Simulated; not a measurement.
# AlBN (quartet): PBE, r2SCAN, PBE0, B3LYP, CAM-B3LYP, wB97M-V over vertical spin and charge gaps, cc-pVTZ

How well do these functionals follow the top wave-function level for AlBN (quartet) over vertical spin and charge gaps?

The runs use an electronic-structure code, Gaussian basis; cc-pVTZ, all electrons in the functionals.

The runs, in order: PBE, r2SCAN, PBE0, B3LYP, CAM-B3LYP, wB97M-V, at charge 0, quartet; charge 0, doublet; charge 0, sextet; charge 1, triplet; charge 1, quintet (not every functional at every point).

8 further runs of the same task are left out: 5 for a known fault of the program, 3 set aside as unsound or not needed.

### Step 1. The system

The geometry is a PBE0/def2-TZVP stationary point (not a proven minimum).

3 atoms, charge 0, spin multiplicity 4.

Atoms are counted from 1 here; the program's logs count them from 0.

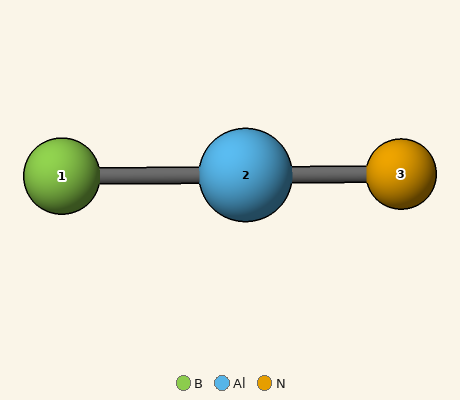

The structure; boron green, aluminium blue, nitrogen amber; atoms are numbered from 1 in the order of the file.

As a file:

```tsv
atom	x (Å)	y (Å)	z (Å)
B1	0.00000	0.00000	1.96987
Al2	0.00000	0.00000	-0.10583
N3	0.00000	0.00000	-1.86403
```

No dispersion term is added; wB97M-V holds VV10 nonlocal correlation. B3LYP takes the VWN-RPA correlation.

The geometry shown and the zero of energy belong to the point charge 0, quartet. The yardstick, UCCSD(T), and other wave-function levels (R restricted, U unrestricted, valence and pair active spaces) come from earlier runs.

### Step 2. PBE, charge 0, quartet

in.yaml reads:

```yaml
crystal:
  periodic: [false, false, false]
  atoms:
    - {symbol: B, position_ang: [0.000000, 0.000000, 1.969867]}
    - {symbol: Al, position_ang: [0.000000, 0.000000, -0.105833]}
    - {symbol: N, position_ang: [0.000000, 0.000000, -1.864033]}
basis:
  gaussian: {orbitals: cc-pVTZ}
magnetization: {spin_polarized: true, initial_magnetization: 3}
hamiltonian: {xc: {name: PBE}}
output: {orbitals: {seedname: orbitals}}
```

Started as:

```
$ dft run in.yaml --threads 2 --pin off --events-out ev --progress --plain --max-ram 24576MiB --backend cuda --devices 0, --max-vram 18GiB
```

Standard output (excerpt; [...] marks lines left out):

```text
Functional definition: PBE
  name "PBE"
  cite "Perdew, Burke & Ernzerhof, Phys. Rev. Lett. 77, 3865 (1996) doi:10.1103/PhysRevLett.77.3865"
  parent pbe
[...]
660 factors; their error is unknown
[...]
mean field -8749.53370095 eV, -321.5394328631 hartree, gradient 1.1e-5 eV, S^2 3.778455; 9 other end points of the search recorded, 0 dependent functions left out
reference -8749.53373676 eV, -321.5394341791 hartree; 14, 11 occupied and 80, 83 virtual orbitals, 660 factors
Total energy: -8749.53373676 eV, -321.5394341791 hartree
```

Wall time 6.5 s (1 × H100 (card shared with other runs) with 2 threads of AMD EPYC 7R13, shared host); peak host memory 0.76 GiB.

From the report: ⟨S²⟩ of the determinant 3.778 (pure quartet: 3.75).

### Step 3. PBE, charge 0, doublet

in.yaml: that of step 2 with these lines changed.

```diff
@@ -8,3 +8,3 @@
   gaussian: {orbitals: cc-pVTZ}
-magnetization: {spin_polarized: true, initial_magnetization: 3}
+magnetization: {spin_polarized: true, initial_magnetization: 1}
 hamiltonian: {xc: {name: PBE}}
```

Same command.

Standard output (excerpt; [...] marks lines left out):

```text
Functional definition: PBE
  name "PBE"
  cite "Perdew, Burke & Ernzerhof, Phys. Rev. Lett. 77, 3865 (1996) doi:10.1103/PhysRevLett.77.3865"
  parent pbe
[...]
660 factors; their error is unknown
[...]
mean field -8749.88592977 eV, -321.5523770335 hartree, gradient 1.5e-5 eV, S^2 1.879322; 13 other end points of the search recorded, 0 dependent functions left out
reference -8749.88596618 eV, -321.5523783713 hartree; 13, 12 occupied and 81, 82 virtual orbitals, 660 factors
Total energy: -8749.88596618 eV, -321.5523783713 hartree
```

Run time: 3.8 s. Hardware: 1 × H100 (card shared with other runs) with 2 threads of AMD EPYC 7R13, shared host; peak host memory 0.78 GiB.

From the report: ⟨S²⟩ of the determinant 1.879 (pure doublet: 0.75). The determinant is far from a pure spin state, so its energy mixes those of several spin states (harmless only where they are near-degenerate, as at dissociation).

From charge 0, quartet: -0.352 eV.

### Step 4. PBE, charge 0, sextet

in.yaml: that of step 3 with these lines changed.

```diff
@@ -8,3 +8,3 @@
   gaussian: {orbitals: cc-pVTZ}
-magnetization: {spin_polarized: true, initial_magnetization: 1}
+magnetization: {spin_polarized: true, initial_magnetization: 5}
 hamiltonian: {xc: {name: PBE}}
```

Launched as before.

Standard output (excerpt; [...] marks lines left out):

```text
Functional definition: PBE
  name "PBE"
  cite "Perdew, Burke & Ernzerhof, Phys. Rev. Lett. 77, 3865 (1996) doi:10.1103/PhysRevLett.77.3865"
  parent pbe
[...]
660 factors; their error is unknown
[...]
mean field -8748.66690948 eV, -321.5075788640 hartree, gradient 9.3e-6 eV, S^2 8.757270; 5 other end points of the search recorded, 0 dependent functions left out
reference -8748.66694830 eV, -321.5075802907 hartree; 15, 10 occupied and 79, 84 virtual orbitals, 660 factors
Total energy: -8748.66694830 eV, -321.5075802907 hartree
```

Run time: 3.4 s. Hardware: 1 × H100 (card shared with other runs) with 2 threads of AMD EPYC 7R13, shared host; peak host memory 0.77 GiB.

From the report: ⟨S²⟩ of the determinant 8.757 (pure sextet: 8.75).

From charge 0, quartet: +0.867 eV.

### Step 5. PBE, charge 1, triplet

in.yaml: that of step 4 with these lines changed.

```diff
@@ -8,3 +8,4 @@
   gaussian: {orbitals: cc-pVTZ}
-magnetization: {spin_polarized: true, initial_magnetization: 5}
+total_charge: 1
+magnetization: {spin_polarized: true, initial_magnetization: 2}
 hamiltonian: {xc: {name: PBE}}
```

Launched as before.

Standard output (excerpt; [...] marks lines left out):

```text
Functional definition: PBE
  name "PBE"
  cite "Perdew, Burke & Ernzerhof, Phys. Rev. Lett. 77, 3865 (1996) doi:10.1103/PhysRevLett.77.3865"
  parent pbe
[...]
660 factors; their error is unknown
[...]
mean field -8741.12358262 eV, -321.2303667151 hartree, gradient 1.0e-5 eV, S^2 2.533522; 18 other end points of the search recorded, 0 dependent functions left out
reference -8741.12362046 eV, -321.2303681056 hartree; 13, 11 occupied and 81, 83 virtual orbitals, 660 factors
Total energy: -8741.12362046 eV, -321.2303681056 hartree
```

It took 11 s on 1 × H100 (card shared with other runs) with 2 threads of AMD EPYC 7R13, shared host; peak host memory 0.77 GiB.

From the report: ⟨S²⟩ of the determinant 2.534 (pure triplet: 2.00). The determinant is far from a pure spin state, so its energy mixes those of several spin states (harmless only where they are near-degenerate, as at dissociation).

From charge 0, quartet: +8.410 eV.

### Step 6. PBE, charge 1, quintet

in.yaml: that of step 5 with these lines changed.

```diff
@@ -9,3 +9,3 @@
 total_charge: 1
-magnetization: {spin_polarized: true, initial_magnetization: 2}
+magnetization: {spin_polarized: true, initial_magnetization: 4}
 hamiltonian: {xc: {name: PBE}}
```

Launched as before.

Standard output (excerpt; [...] marks lines left out):

```text
Functional definition: PBE
  name "PBE"
  cite "Perdew, Burke & Ernzerhof, Phys. Rev. Lett. 77, 3865 (1996) doi:10.1103/PhysRevLett.77.3865"
  parent pbe
[...]
660 factors; their error is unknown
[...]
mean field -8740.92722140 eV, -321.2231505731 hartree, gradient 2.5e-5 eV, S^2 6.007692; 11 other end points of the search recorded, 0 dependent functions left out
reference -8740.92726426 eV, -321.2231521483 hartree; 14, 10 occupied and 80, 84 virtual orbitals, 660 factors
Total energy: -8740.92726426 eV, -321.2231521483 hartree
```

Wall time 9.5 s (1 × H100 (card shared with other runs) with 2 threads of AMD EPYC 7R13, shared host); peak host memory 0.77 GiB.

From the report: ⟨S²⟩ of the determinant 6.008 (pure quintet: 6.00).

From charge 0, quartet: +8.606 eV.

### Step 7. r2SCAN, charge 0, quartet

in.yaml: that of step 6 with these lines changed.

```diff
@@ -8,5 +8,3 @@
   gaussian: {orbitals: cc-pVTZ}
-total_charge: 1
-magnetization: {spin_polarized: true, initial_magnetization: 4}
-hamiltonian: {xc: {name: PBE}}
-output: {orbitals: {seedname: orbitals}}
+magnetization: {spin_polarized: true, initial_magnetization: 3}
+hamiltonian: {xc: {name: r2SCAN}}
```

Launched as before.

Standard output (excerpt; [...] marks lines left out):

```text
Functional definition: r2SCAN
  name "r2SCAN"
  cite "Furness, Kaplan, Ning, Perdew & Sun, J. Phys. Chem. Lett. 11, 8208 (2020) doi:10.1021/acs.jpclett.0c02405"
  cite "Furness, Kaplan, Ning, Perdew & Sun, J. Phys. Chem. Lett. 11, 9248 (2020) doi:10.1021/acs.jpclett.0c03077"
  parent r2scan
[...]
660 factors; their error is unknown
[...]
mean field -8754.16289385 eV, -321.7095525643 hartree, gradient 1.8e-5 eV, S^2 3.933797; 12 other end points of the search recorded, 0 dependent functions left out
reference -8754.16290834 eV, -321.7095530967 hartree; 14, 11 occupied and 80, 83 virtual orbitals, 660 factors
Total energy: -8754.16290834 eV, -321.7095530967 hartree
```

Run time: 3.8 s. Hardware: 1 × H100 (card shared with other runs) with 2 threads of AMD EPYC 7R13, shared host; peak host memory 0.79 GiB.

From the report: ⟨S²⟩ of the determinant 3.934 (pure quartet: 3.75).

### Step 8. r2SCAN, charge 0, doublet

in.yaml: that of step 7 with these lines changed.

```diff
@@ -8,3 +8,3 @@
   gaussian: {orbitals: cc-pVTZ}
-magnetization: {spin_polarized: true, initial_magnetization: 3}
+magnetization: {spin_polarized: true, initial_magnetization: 1}
 hamiltonian: {xc: {name: r2SCAN}}
```

Launched as before.

Standard output (excerpt; [...] marks lines left out):

```text
Functional definition: r2SCAN
  name "r2SCAN"
  cite "Furness, Kaplan, Ning, Perdew & Sun, J. Phys. Chem. Lett. 11, 8208 (2020) doi:10.1021/acs.jpclett.0c02405"
  cite "Furness, Kaplan, Ning, Perdew & Sun, J. Phys. Chem. Lett. 11, 9248 (2020) doi:10.1021/acs.jpclett.0c03077"
  parent r2scan
[...]
660 factors; their error is unknown
[...]
mean field -8754.43403315 eV, -321.7195167499 hartree, gradient 4.2e-6 eV, S^2 2.172526; 9 other end points of the search recorded, 0 dependent functions left out
reference -8754.43404809 eV, -321.7195172988 hartree; 13, 12 occupied and 81, 82 virtual orbitals, 660 factors
Total energy: -8754.43404809 eV, -321.7195172988 hartree
```

Wall time 6.5 s (1 × H100 (card shared with other runs) with 2 threads of AMD EPYC 7R13, shared host); peak host memory 0.8 GiB.

From the report: ⟨S²⟩ of the determinant 2.173 (pure doublet: 0.75). The determinant is far from a pure spin state, so its energy mixes those of several spin states (harmless only where they are near-degenerate, as at dissociation).

From charge 0, quartet: -0.271 eV.

### Step 9. r2SCAN, charge 0, sextet

in.yaml: that of step 8 with these lines changed.

```diff
@@ -8,3 +8,3 @@
   gaussian: {orbitals: cc-pVTZ}
-magnetization: {spin_polarized: true, initial_magnetization: 1}
+magnetization: {spin_polarized: true, initial_magnetization: 5}
 hamiltonian: {xc: {name: r2SCAN}}
```

The command is unchanged.

Standard output (excerpt; [...] marks lines left out):

```text
Functional definition: r2SCAN
  name "r2SCAN"
  cite "Furness, Kaplan, Ning, Perdew & Sun, J. Phys. Chem. Lett. 11, 8208 (2020) doi:10.1021/acs.jpclett.0c02405"
  cite "Furness, Kaplan, Ning, Perdew & Sun, J. Phys. Chem. Lett. 11, 9248 (2020) doi:10.1021/acs.jpclett.0c03077"
  parent r2scan
[...]
660 factors; their error is unknown
[...]
mean field -8753.54906426 eV, -321.6869947428 hartree, gradient 3.5e-5 eV, S^2 8.766254; 1 other end points of the search recorded, 0 dependent functions left out
reference -8753.54907883 eV, -321.6869952785 hartree; 15, 10 occupied and 79, 84 virtual orbitals, 660 factors
Total energy: -8753.54907883 eV, -321.6869952785 hartree
```

Run time: 2.4 s. Hardware: 1 × H100 (card shared with other runs) with 2 threads of AMD EPYC 7R13, shared host; peak host memory 0.79 GiB.

From the report: ⟨S²⟩ of the determinant 8.766 (pure sextet: 8.75).

From charge 0, quartet: +0.614 eV.

### Step 10. r2SCAN, charge 1, triplet

in.yaml: that of step 9 with these lines changed.

```diff
@@ -8,3 +8,4 @@
   gaussian: {orbitals: cc-pVTZ}
-magnetization: {spin_polarized: true, initial_magnetization: 5}
+total_charge: 1
+magnetization: {spin_polarized: true, initial_magnetization: 2}
 hamiltonian: {xc: {name: r2SCAN}}
```

The command is unchanged.

Standard output (excerpt; [...] marks lines left out):

```text
Functional definition: r2SCAN
  name "r2SCAN"
  cite "Furness, Kaplan, Ning, Perdew & Sun, J. Phys. Chem. Lett. 11, 8208 (2020) doi:10.1021/acs.jpclett.0c02405"
  cite "Furness, Kaplan, Ning, Perdew & Sun, J. Phys. Chem. Lett. 11, 9248 (2020) doi:10.1021/acs.jpclett.0c03077"
  parent r2scan
[...]
660 factors; their error is unknown
[...]
mean field -8745.72810854 eV, -321.3995799215 hartree, gradient 2.0e-5 eV, S^2 2.770707; 22 other end points of the search recorded, 0 dependent functions left out
reference -8745.72812378 eV, -321.3995804814 hartree; 13, 11 occupied and 81, 83 virtual orbitals, 660 factors
Total energy: -8745.72812378 eV, -321.3995804814 hartree
```

Wall time 31 s (1 × H100 (card shared with other runs) with 2 threads of AMD EPYC 7R13, shared host); peak host memory 0.8 GiB.

From the report: ⟨S²⟩ of the determinant 2.771 (pure triplet: 2.00). The determinant is far from a pure spin state, so its energy mixes those of several spin states (harmless only where they are near-degenerate, as at dissociation).

From charge 0, quartet: +8.435 eV.

### Step 11. r2SCAN, charge 1, quintet

in.yaml: that of step 10 with these lines changed.

```diff
@@ -9,3 +9,3 @@
 total_charge: 1
-magnetization: {spin_polarized: true, initial_magnetization: 2}
+magnetization: {spin_polarized: true, initial_magnetization: 4}
 hamiltonian: {xc: {name: r2SCAN}}
```

The command is unchanged.

Standard output (excerpt; [...] marks lines left out):

```text
Functional definition: r2SCAN
  name "r2SCAN"
  cite "Furness, Kaplan, Ning, Perdew & Sun, J. Phys. Chem. Lett. 11, 8208 (2020) doi:10.1021/acs.jpclett.0c02405"
  cite "Furness, Kaplan, Ning, Perdew & Sun, J. Phys. Chem. Lett. 11, 9248 (2020) doi:10.1021/acs.jpclett.0c03077"
  parent r2scan
[...]
660 factors; their error is unknown
[...]
mean field -8745.74588569 eV, -321.4002332197 hartree, gradient 5.1e-5 eV, S^2 6.014606; 3 other end points of the search recorded, 0 dependent functions left out
reference -8745.74590135 eV, -321.4002337953 hartree; 14, 10 occupied and 80, 84 virtual orbitals, 660 factors
Total energy: -8745.74590135 eV, -321.4002337953 hartree
```

It took 8.5 s on 1 × H100 (card shared with other runs) with 2 threads of AMD EPYC 7R13, shared host; peak host memory 0.79 GiB.

From the report: ⟨S²⟩ of the determinant 6.015 (pure quintet: 6.00).

From charge 0, quartet: +8.417 eV.

### Step 12. PBE0, charge 0, quartet

in.yaml: that of step 11 with these lines changed.

```diff
@@ -8,4 +8,4 @@
   gaussian: {orbitals: cc-pVTZ}
-total_charge: 1
-magnetization: {spin_polarized: true, initial_magnetization: 4}
-hamiltonian: {xc: {name: r2SCAN}}
+magnetization: {spin_polarized: true, initial_magnetization: 3}
+hamiltonian: {xc: {name: PBE0}}
+output: {orbitals: {seedname: orbitals}}
```

The command is unchanged.

Standard output (excerpt; [...] marks lines left out):

```text
Functional definition: PBE0
  name "PBE0"
  cite "Adamo & Barone, J. Chem. Phys. 110, 6158 (1999) doi:10.1063/1.478522"
  cite "Perdew, Burke & Ernzerhof, Phys. Rev. Lett. 77, 3865 (1996) doi:10.1103/PhysRevLett.77.3865"
  parent pbe
[...]
675 factors; their error is unknown
[...]
mean field -8749.99510904 eV, -321.5563892974 hartree, gradient 1.1e-5 eV, S^2 3.878262; 6 other end points of the search recorded, 0 dependent functions left out
reference -8749.99513621 eV, -321.5563902960 hartree; 14, 11 occupied and 80, 83 virtual orbitals, 675 factors
Total energy: -8749.99513621 eV, -321.5563902960 hartree
```

Wall time 6.5 s (1 × H100 (card shared with other runs) with 2 threads of AMD EPYC 7R13, shared host); peak host memory 0.78 GiB.

From the report: ⟨S²⟩ of the determinant 3.878 (pure quartet: 3.75).

### Step 13. PBE0, charge 0, doublet

in.yaml: that of step 12 with these lines changed.

```diff
@@ -8,3 +8,3 @@
   gaussian: {orbitals: cc-pVTZ}
-magnetization: {spin_polarized: true, initial_magnetization: 3}
+magnetization: {spin_polarized: true, initial_magnetization: 1}
 hamiltonian: {xc: {name: PBE0}}
```

The command is unchanged.

Standard output (excerpt; [...] marks lines left out):

```text
Functional definition: PBE0
  name "PBE0"
  cite "Adamo & Barone, J. Chem. Phys. 110, 6158 (1999) doi:10.1063/1.478522"
  cite "Perdew, Burke & Ernzerhof, Phys. Rev. Lett. 77, 3865 (1996) doi:10.1103/PhysRevLett.77.3865"
  parent pbe
[...]
675 factors; their error is unknown
[...]
mean field -8750.23161728 eV, -321.5650808150 hartree, gradient 3.8e-6 eV, S^2 2.274259; 13 other end points of the search recorded, 0 dependent functions left out
reference -8750.23164549 eV, -321.5650818518 hartree; 13, 12 occupied and 81, 82 virtual orbitals, 675 factors
Total energy: -8750.23164549 eV, -321.5650818518 hartree
```

Wall time 6 s (1 × H100 (card shared with other runs) with 2 threads of AMD EPYC 7R13, shared host); peak host memory 0.79 GiB.

From the report: ⟨S²⟩ of the determinant 2.274 (pure doublet: 0.75). The determinant is far from a pure spin state, so its energy mixes those of several spin states (harmless only where they are near-degenerate, as at dissociation).

From charge 0, quartet: -0.237 eV.

### Step 14. PBE0, charge 0, sextet

in.yaml: that of step 13 with these lines changed.

```diff
@@ -8,3 +8,3 @@
   gaussian: {orbitals: cc-pVTZ}
-magnetization: {spin_polarized: true, initial_magnetization: 1}
+magnetization: {spin_polarized: true, initial_magnetization: 5}
 hamiltonian: {xc: {name: PBE0}}
```

Launched as before.

Standard output (excerpt; [...] marks lines left out):

```text
Functional definition: PBE0
  name "PBE0"
  cite "Adamo & Barone, J. Chem. Phys. 110, 6158 (1999) doi:10.1063/1.478522"
  cite "Perdew, Burke & Ernzerhof, Phys. Rev. Lett. 77, 3865 (1996) doi:10.1103/PhysRevLett.77.3865"
  parent pbe
[...]
675 factors; their error is unknown
[...]
mean field -8749.51764633 eV, -321.5388428667 hartree, gradient 3.6e-5 eV, S^2 8.761968; 1 other end points of the search recorded, 0 dependent functions left out
reference -8749.51767568 eV, -321.5388439450 hartree; 15, 10 occupied and 79, 84 virtual orbitals, 675 factors
Total energy: -8749.51767568 eV, -321.5388439450 hartree
```

It took 1.9 s on 1 × H100 (card shared with other runs) with 2 threads of AMD EPYC 7R13, shared host; peak host memory 0.78 GiB.

From the report: ⟨S²⟩ of the determinant 8.762 (pure sextet: 8.75).

From charge 0, quartet: +0.477 eV.

### Step 15. PBE0, charge 1, triplet

in.yaml: that of step 14 with these lines changed.

```diff
@@ -8,3 +8,4 @@
   gaussian: {orbitals: cc-pVTZ}
-magnetization: {spin_polarized: true, initial_magnetization: 5}
+total_charge: 1
+magnetization: {spin_polarized: true, initial_magnetization: 2}
 hamiltonian: {xc: {name: PBE0}}
```

Same command.

Standard output (excerpt; [...] marks lines left out):

```text
Functional definition: PBE0
  name "PBE0"
  cite "Adamo & Barone, J. Chem. Phys. 110, 6158 (1999) doi:10.1063/1.478522"
  cite "Perdew, Burke & Ernzerhof, Phys. Rev. Lett. 77, 3865 (1996) doi:10.1103/PhysRevLett.77.3865"
  parent pbe
[...]
675 factors; their error is unknown
[...]
mean field -8741.84256795 eV, -321.2567889386 hartree, gradient 1.6e-5 eV, S^2 2.745901; 17 other end points of the search recorded, 0 dependent functions left out
reference -8741.84259616 eV, -321.2567899750 hartree; 13, 11 occupied and 81, 83 virtual orbitals, 675 factors
Total energy: -8741.84259616 eV, -321.2567899750 hartree
```

Run time: 14 s. Hardware: 1 × H100 (card shared with other runs) with 2 threads of AMD EPYC 7R13, shared host; peak host memory 0.79 GiB.

From the report: ⟨S²⟩ of the determinant 2.746 (pure triplet: 2.00). The determinant is far from a pure spin state, so its energy mixes those of several spin states (harmless only where they are near-degenerate, as at dissociation).

From charge 0, quartet: +8.153 eV.

### Step 16. PBE0, charge 1, quintet

in.yaml: that of step 15 with these lines changed.

```diff
@@ -9,3 +9,3 @@
 total_charge: 1
-magnetization: {spin_polarized: true, initial_magnetization: 2}
+magnetization: {spin_polarized: true, initial_magnetization: 4}
 hamiltonian: {xc: {name: PBE0}}
```

Same command.

Standard output (excerpt; [...] marks lines left out):

```text
Functional definition: PBE0
  name "PBE0"
  cite "Adamo & Barone, J. Chem. Phys. 110, 6158 (1999) doi:10.1063/1.478522"
  cite "Perdew, Burke & Ernzerhof, Phys. Rev. Lett. 77, 3865 (1996) doi:10.1103/PhysRevLett.77.3865"
  parent pbe
[...]
675 factors; their error is unknown
[...]
mean field -8741.80978376 eV, -321.2555841419 hartree, gradient 1.4e-5 eV, S^2 6.012058; 2 other end points of the search recorded, 0 dependent functions left out
reference -8741.80981581 eV, -321.2555853195 hartree; 14, 10 occupied and 80, 84 virtual orbitals, 675 factors
Total energy: -8741.80981581 eV, -321.2555853195 hartree
```

It took 8 s on 1 × H100 (card shared with other runs) with 2 threads of AMD EPYC 7R13, shared host; peak host memory 0.78 GiB.

From the report: ⟨S²⟩ of the determinant 6.012 (pure quintet: 6.00).

From charge 0, quartet: +8.185 eV.

### Step 17. B3LYP, charge 0, quartet

in.yaml: that of step 16 with these lines changed.

```diff
@@ -8,5 +8,3 @@
   gaussian: {orbitals: cc-pVTZ}
-total_charge: 1
-magnetization: {spin_polarized: true, initial_magnetization: 4}
-hamiltonian: {xc: {name: PBE0}}
-output: {orbitals: {seedname: orbitals}}
+magnetization: {spin_polarized: true, initial_magnetization: 3}
+hamiltonian: {xc: {name: B3LYP}}
```

Launched as before.

Standard output (excerpt; [...] marks lines left out):

```text
Functional definition: B3LYP
  name "B3LYP"
  cite "Stephens, Devlin, Chabalowski & Frisch, J. Phys. Chem. 98, 11623 (1994) doi:10.1021/j100096a001"
  cite "Becke, Phys. Rev. A 38, 3098 (1988) doi:10.1103/PhysRevA.38.3098"
  cite "Lee, Yang & Parr, Phys. Rev. B 37, 785 (1988) doi:10.1103/PhysRevB.37.785"
  cite "Vosko, Wilk & Nusair, Can. J. Phys. 58, 1200 (1980) doi:10.1139/p80-159"
[...]
672 factors; their error is unknown
[...]
mean field -8756.52641573 eV, -321.7964103913 hartree, gradient 1.1e-5 eV, S^2 3.835207; 7 other end points of the search recorded, 0 dependent functions left out
reference -8756.52662042 eV, -321.7964179136 hartree; 14, 11 occupied and 80, 83 virtual orbitals, 672 factors
Total energy: -8756.52662042 eV, -321.7964179136 hartree
```

Wall time 4.6 s (1 × H100 (card shared with other runs) with 2 threads of AMD EPYC 7R13, shared host); peak host memory 0.78 GiB.

From the report: ⟨S²⟩ of the determinant 3.835 (pure quartet: 3.75).

(Continued in part 2 of 2.)
